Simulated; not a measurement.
# V_Ta in LiTaO3 (R3c), charge −2, part 2 of 2

How does the lattice of LiTaO3 (R3c) respond to V_Ta at charge −2, and which states lie at the filling edge? The model is a cell of 80 host atoms with 1 Ta taken out.

Plane-wave PAW DFT, PBEsol; relaxation and single points of a defect supercell at fixed charge in a uniform background.

So far: The structure; Relaxation, PBEsol.

### Step 2. Relaxation, PBEsol (continued)

Level of this step: plane-wave PAW DFT, PBEsol; relaxation of all atoms of a defect supercell at fixed charge in a uniform background.

Relaxation path:

```
step  energy less that of the first step (eV)  largest force component (eV/Å)
   1                                   0.0000                          4.5295
   2                                  -3.8196                          0.9175
   3                                  -4.2781                          0.5330
   4                                  -4.6856                          0.6855
   5                                  -4.8905                          0.7171
   6                                  -4.9971                          0.2007
   7                                  -5.0289                          0.1167
   8                                  -5.0364                          0.0620
   9                                  -5.0391                          0.0290
  10                                  -5.0397                          0.0147
```

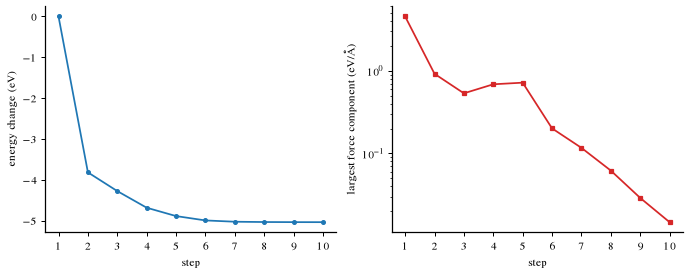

Energy and largest force along the relaxation.

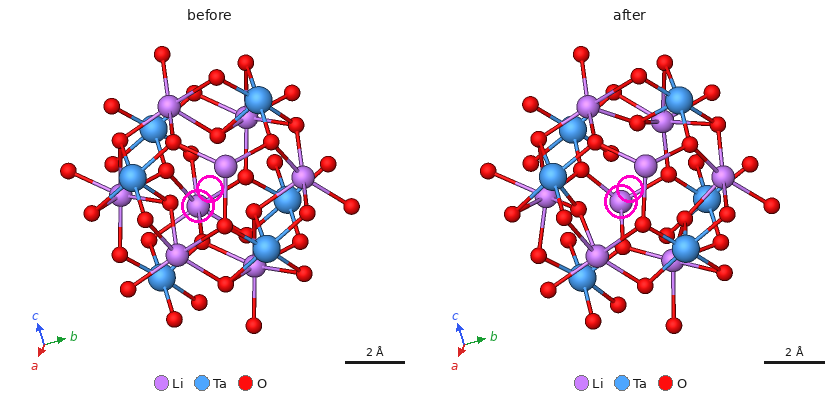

Before and after: the atoms that start within 5 Å of the centre. Li2, which moves most, is ringed if it is among them. A ring with no atom in it marks the empty centre.

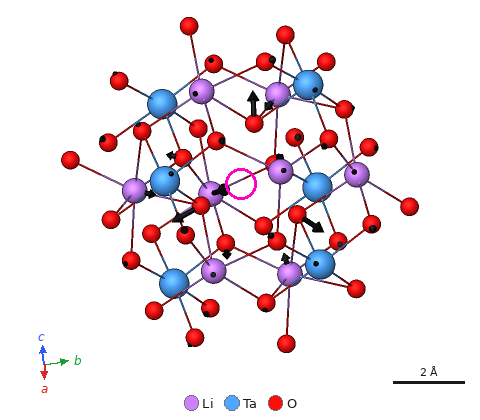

Displacements in the relaxation from the typed sites near the centre, exaggerated, the mean shift taken out; the longest in the cell stands for 0.76 Å. A ring marks the centre wherever it is empty.

The atoms that moved most (Å, from the sites as typed, ahead of the random displacement, the mean shift of all atoms taken out):

| atom | dx | dy | dz | length |
| --- | --- | --- | --- | --- |
| Li2 | 0.000 | -0.001 | 0.761 | 0.761 |
| O55 | 0.442 | -0.028 | -0.060 | 0.447 |
| O36 | -0.246 | -0.368 | -0.061 | 0.447 |
| O67 | -0.197 | 0.396 | -0.062 | 0.447 |
| Li30 | 0.199 | 0.052 | 0.024 | 0.207 |
| Li50 | -0.144 | 0.143 | 0.027 | 0.205 |
| Li60 | -0.052 | -0.196 | 0.026 | 0.205 |
| O29 | -0.152 | -0.030 | -0.079 | 0.174 |

The largest force component ends at 0.0147 eV/Å, within the tolerance of 0.02 eV/Å. The energy fell by 5.04 eV, counted from the randomly displaced start.

Neighbours of the ideal centre at the end:

```
atom  distance (Å)
 O29         2.226
 Li2         2.227
 O48         2.228
 O14         2.232
 O67         2.278
 O36         2.283
 O55         2.287
Li60         2.847
Li30         2.847
Li50         2.855
```

### Step 3. Single point

Defect states can disperse in a cell of this size, so the energy is taken again at a 2×2×2 shifted mesh, on the relaxed structure. This run also reports how far each state near the gap is spread, and the spin density at the nuclei.

The sampling is now a 2×2×2 shifted mesh.

qm2_M3.point/input.yaml reads:

```yaml
crystal:
  checkpoint: "../qm2_M3.relax.run"
  host: checkpoint
total_charge: -2
basis:
  ecutwfc: 420
  xc_grid: 2
hamiltonian:
  xc: pbesol
kpoints:
  mp_grid: { grid: [2, 2, 2], shift: [0.5, 0.5, 0.5] }
magnetization:
  spin_polarized: true
  initial_magnetization: 3
  spin_locking: { lock_magnetization: hard }
scf:
  occupations: { method: fermi_dirac, width: 0.01 }
  max_iter: 80
output:
  forces: true
  eigenvalues: true
  charged_corrections:
    epsilon: [5.06, 5.06, 5.17]
    static_epsilon: [42.66, 42.66, 37.55]
    defect_position: [0.499596, 0.499596, 0.499596]
  eigenstates: { localisation: true }
  populations: true
  efg: {}
checkpoint:
  read: "../qm2_M3.relax.run"
  write: "../qm2_M3.point.run"
  compress: false
  write_wavefunctions: false
  write_every: 100000
```

Launch:

```
$ dft run input.yaml --threads 4 --pin off --max-ram 14131MiB --backend cpu --events-out ev --progress --plain --runs-dir out
```

Numbers of over 12 decimals in the logs are rounded to 6 here.

The program printed:

```text
[...]
crystal.checkpoint: the structure is that of <dir>, a `relax` run, at its step 10: its result, under pbesol at a charge of -2 e; 79 atoms read, 0 with a starting moment; crystal.structure_sha256 for this input is
Ta: output.efg is read without spin–orbit coupling, which moves field gradients at and beside such atoms by some per cent and up to a factor of two; PAW files take it under magnetization.noncollinear and magnetization.spin_orbit
[...]
Crystal: 79 atoms, lattice volume = 840.170 Å³
Basis set: ecut = 420 eV, 16399 PW (Γ), exchange–correlation on 150×150×150 points (8 copies of the dense FFT grid, shifted against one another)
Bands: 347, of which v1, the nominal top of the filled ones, is band 267 counted from 1 (266 counted from 0)
Symmetry: 1 space group operations
[...]
k-points: 4 of 8 (time reversal used)
[...]
Stability of the state it starts from, as read at its close in the collinear treatment: not read negative (Ritz values of 1 − χ₀K, real part plus size of imaginary part, from 1.0 to 1.1, by its mixing steps under no symmetry); [...]
Starting moments: Σ|m| = 3 μB on 79 of 79 sites; this step starts from the density that it was given
[...]
iter 1 solved again at ethr=3.92e-7 eV; its pass at ethr=3.10e-3 eV (dr2=2.09e-3 eV) is discarded
[...]
SCF iter   7: F=-177330.795852 eV  HF=-177330.795852 eV  |F-HF|=3.70e-8  |Δ(HF+E_count)|=   1.39e-8  Δρ=1.51e-6 (↑1.32e-6 ↓1.51e-6)  dr2=7.30e-8  dr2_m=2.24e-9  M=3.000 μB ∫|m|=3.335 μB  ethr=1.88e-11  ⟨swp⟩=2.5  Hψ=8973  notcnv=0
SCF 1 converged in 7 iterations: F = -177330.795852 eV  dr2 = 7.30e-8
[...]
SCF converged after 7 iterations
[...]
Magnetization: 3.0000 μB (268.0000 up, 265.0000 down)
Absolute magnetization: 3.3384 μB (∫|ρ↑−ρ↓|, with the PAW one-centre terms)
[...]
Per-site moments (μB) at R_I (Å): [(-1.741352283445663e-5, 0.818464), (2.9361651444346013e-5, 0.784073), (-0.000166458, 0.788963), [... 76 left out ...]
Free energy (F): -177330.795852 eV
[...]
Internal energy: -177330.795852 eV  (E = F + TS)
E sigma→0 (E₀):  -177330.795852 eV
Fermi energy:    7.601083 (↑ 9.124410, ↓ 7.601053) eV
[...]
--- Forces (eV/Å), atoms counted from 1 ---
  atom   1  Li    -0.00070806     0.00179910     0.00075382
  atom   2  Li     0.00083824     0.00265638     0.00448275
  [... 11 atoms left out ...]
  atom  14  O     -0.00268636     0.00590177     0.00472123
  [... 14 atoms left out ...]
  atom  29  O      0.00539389     0.00140368     0.00357382
  atom  30  Li    -0.00369452     0.00071818     0.00867166
  [... 5 atoms left out ...]
  atom  36  O     -0.00516648    -0.01035968     0.00623670
  [... 11 atoms left out ...]
  atom  48  O     -0.00380896    -0.00647553     0.00689224
  [... 1 atom left out ...]
  atom  50  Li     0.00138948     0.00067226     0.00666954
  [... 4 atoms left out ...]
  atom  55  O      0.00973490     0.00052167     0.00700503
  [... 4 atoms left out ...]
  atom  60  Li     0.00107904     0.00052101     0.00709074
  [... 6 atoms left out ...]
  atom  67  O     -0.00553404     0.01064211     0.00606717
  [... 12 atoms left out ...]
  max |Σ_I F_I| component: 9.01e-5 eV/Å
--- PAW observables at the nuclei: V_zz in 10²¹ V/m², potentials from the cell's mean, atoms counted from 1 ---
  [... 2 lines on atoms farther from the defect left out ...]
  atom   2  Li V_zz =    +0.063702   η = 0.0040   by run symmetry: allowed
            electrostatic potential = -173.795607 V   contact ρ = 93.028980 e/Å³   contact ρ_s (e/Å³): all electrons +0.000025, valence +0.000032
  [... 22 lines on atoms farther from the defect left out ...]
  atom  14  O  V_zz =    -3.430300   η = 0.1434   by run symmetry: allowed
[...]
atom  29  O  V_zz =    -3.420666   η = 0.1486   by run symmetry: allowed
[...]
atom  30  Li V_zz =    +0.126647   η = 0.5719   by run symmetry: allowed
[...]
atom  36  O  V_zz =   +17.599564   η = 0.1463   by run symmetry: allowed
[...]
atom  48  O  V_zz =    -3.417907   η = 0.1521   by run symmetry: allowed
[...]
atom  50  Li V_zz =    +0.126083   η = 0.5607   by run symmetry: allowed
[...]
atom  55  O  V_zz =   +17.595395   η = 0.1460   by run symmetry: allowed
[...]
atom  60  Li V_zz =    +0.125994   η = 0.5644   by run symmetry: allowed
[...]
atom  67  O  V_zz =   +17.618006   η = 0.1454   by run symmetry: allowed
[...]
F Makov-Payne    = n/a  (the rows are of the electrons' constant alone; dft place-levels tells what screens the charge)
[...]
--- Band table (eV; the first three rows and the last of 8) ---
[...]
[... further k-points left out ...]
--- Löwdin populations: 79 sites ---
  site symbol       q [e]    m [muB]
     0     Li      2.2885    -0.0002
     1     Li      2.2741    -0.0002
  [... 11 atoms left out ...]
    13      O      6.7241     0.0108
  [... 14 atoms left out ...]
    28      O      6.7244     0.0109
    29     Li      2.2836    -0.0019
  [... 5 atoms left out ...]
    35      O      6.5842     0.6954
  [... 11 atoms left out ...]
    47      O      6.7241     0.0108
  [... 1 atom left out ...]
    49     Li      2.2837    -0.0019
  [... 4 atoms left out ...]
    54      O      6.5843     0.6955
  [... 4 atoms left out ...]
    59     Li      2.2837    -0.0019
  [... 6 atoms left out ...]
    66      O      6.5839     0.6958
  [... 12 atoms left out ...]
  spilling = 0.005436 (of n_electrons = 533.000000)
```

It took 3 min on 4 threads of Arm Neoverse V2, shared host; peak memory 5.6 GiB; 11 min of CPU time.

In the SCF lines HF is the Harris–Foulkes energy and dr2 the Hartree energy of the density residual, in eV; the loop may stop once dr2 is under the threshold and the program's other checks hold. Hψ counts applications of the Hamiltonian.

Under PBEsol at a 2×2×2 shifted mesh the largest force component on this structure is 0.12 eV/Å, so it isn't at rest in these settings.

States next to the filling edge at the first k-point, on the run's own zero (eigenstates.tsv). The participation number counts the atoms that a state is spread over, of 79; bands count from 0.

```csv
spin,band,energy (eV),occupation,participation,largest share on,share
down,259,7.061,1.00,33.7,O48,0.06
down,260,7.110,1.00,34.9,O55,0.06
down,261,7.157,1.00,25.8,O67,0.07
down,262,7.176,1.00,24.9,O55,0.08
down,263,7.234,1.00,17.3,O14,0.12
down,264,7.274,1.00,20.2,O48,0.10
down,265,7.924,0.00,7.8,O67,0.20
down,266,8.146,0.00,6.4,O67,0.26
down,267,8.156,0.00,6.4,O55,0.30
down,268,11.030,0.00,25.7,Ta3,0.08
down,269,11.049,0.00,24.0,Ta3,0.10
up,262,6.986,1.00,30.5,O68,0.06
up,263,7.058,1.00,34.6,O59,0.06
up,264,7.068,1.00,38.3,O59,0.05
up,265,7.090,1.00,16.2,O14,0.12
up,266,7.202,1.00,14.0,O14,0.14
up,267,7.223,1.00,15.8,O48,0.12
up,268,11.027,0.00,25.5,Ta3,0.08
up,269,11.045,0.00,23.8,Ta3,0.10
up,270,11.124,0.00,21.0,Ta3,0.11
up,271,11.417,0.00,31.9,Ta52,0.06
up,272,11.449,0.00,33.2,Ta3,0.06
```

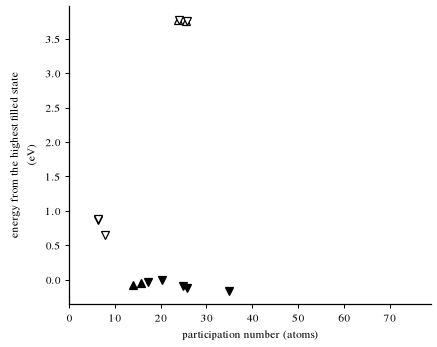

States next to the filling edge at the first k-point: energy against spread. Filled marks are occupied, open marks empty; triangles up and down are the spins.

Under PBEsol at the first k-point of a 2×2×2 shifted mesh, the highest filled state is spin down, spread over 20 of 79 atoms, and the lowest empty one, 0.65 eV above it, is spin down, spread over 8 of 79 atoms.

Valence electrons by atom (Löwdin), nearest atoms first, with the excess over far atoms of the same element, which can also hold differences between inequivalent host sites (the log counts sites from 0):

| atom | distance from the centre (Å) | electrons | excess |
| --- | --- | --- | --- |
| O29 | 2.23 | 6.724 | -0.028 |
| Li2 | 2.23 | 2.274 | -0.015 |
| O48 | 2.23 | 6.724 | -0.028 |
| O14 | 2.23 | 6.724 | -0.028 |
| O67 | 2.28 | 6.584 | -0.168 |
| O36 | 2.28 | 6.584 | -0.168 |
| O55 | 2.29 | 6.584 | -0.168 |
| Li60 | 2.85 | 2.284 | -0.005 |

The largest moments in the atoms' spheres: O67 0.57, O36 0.57, O55 0.57, O56 0.23, O37 0.23, O65 0.23 μB.

Contact couplings A = (2/3) μ0 ge μB gN μN ρs / (2S h), for each element's most abundant magnetic isotope:

```csv
atom,isotope,distance from the centre (Å),contact spin density (e/Å³),A (MHz)
Ta33,181Ta,3.77,-0.897,-24.0
Ta53,181Ta,3.77,-0.896,-24.0
Ta63,181Ta,3.76,-0.895,-23.9
O56,17O,4.42,0.287,-8.6
O37,17O,4.42,0.285,-8.5
O65,17O,4.42,0.283,-8.5
Ta62,181Ta,5.13,-0.299,-8.0
Ta52,181Ta,5.13,-0.297,-8.0
Ta32,181Ta,5.14,-0.297,-8.0
O55,17O,2.29,0.193,-5.8
```

### Step 4. Results

| Item | Value |
| --- | --- |
| charge | −2 |
| total moment | 3.00 μB, locked in the input |
| energy gained in the first finished relaxation of this state as set up | 5.04 eV, from the randomly displaced start |
| largest displacement from the ideal sites | 0.76 Å |
| atoms nearest to the centre | O 2.23, Li 2.23, O 2.23, O 2.23, O 2.28, O 2.28, O 2.29 Å |
| highest filled state at the first k-point | spin down, spread over 20 of 79 atoms |
| lowest empty state at the first k-point | 0.65 eV above it, spin down, spread over 8 of 79 atoms |
| largest moment in an atom's sphere | 0.57 μB on O67; 2 others come within a tenth of that |
| largest contact hyperfine coupling | -24 MHz (181Ta, Ta33) |

At charge −2 the cell relaxes by 5.04 eV from its start (a figure that depends in part on that start) in its first finished relaxation; after the last one (PBEsol) atoms stand up to 0.76 Å from the ideal sites; at the first k-point the highest filled state is spread over 20 of 79 atoms and the lowest empty one lies 0.65 eV above it. The energy fell by 5.040 eV from the randomly displaced start; against the sites as typed, Li2 ends farthest off, by 0.76 Å, once the mean shift is taken out. Limits: PBEsol makes the gap too small and tends to spread out bound carriers; spin–orbit coupling, which can matter with heavy atoms, is left out; force components of up to 0.12 eV/Å remain in a run at the final settings.

[Logs are printed without paths, hosts, clocks, repeated set-up lines and the standing remarks that a program may print on its own settings, such as how far it seeks lower states.]

[Hosts, paths, dates, database ids (printed as entryN), source tags and the programs' standing remarks are cut or masked in the printed files.]

[A defect's name tells the site on which it was built; relaxed atoms can leave that site.]

[For some hosts the program warned that the k-mesh of the response run may be too coarse for force constants and the static dielectric constant; such warnings are not shown here.]
